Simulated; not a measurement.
# NbC: phonon dispersion

Niobocarbide (NbC) in the cubic space group Fm3̄m, with a = 4.427 Å. Frequencies computed with LDA from force constants that density-functional perturbation theory gave on 4 × 4 × 4 wavevectors (a plane-wave cutoff of 420 eV and 16 × 16 × 16 k-points), at the computed lattice constants. The density of states beside it is slightly smoothed.

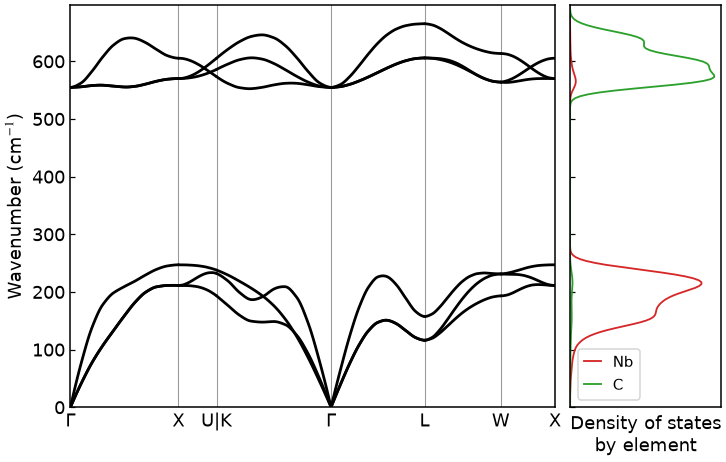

The highest frequency on these lines is 665 cm⁻¹, at L. Between 247 and 552 cm⁻¹ there are no modes; this gap parts the acoustic from the optical branches. Nb has most of the kinetic energy under the gap (nearly 100 %), C over it (nearly 100 %). Half of the modes lie below 247 cm⁻¹. Along Γ–X, for example, the two lowest branches coincide: they are the transverse acoustic pair, which reaches 211 cm⁻¹ at X.

Cost of the run (DFPT phonons, LDA, NbC, 2 atoms, k-mesh 16×16×16, cutoff 420 eV, q-mesh 4×4×4): 2.3 min of wall time on 8 threads of Arm Neoverse V1, shared host.
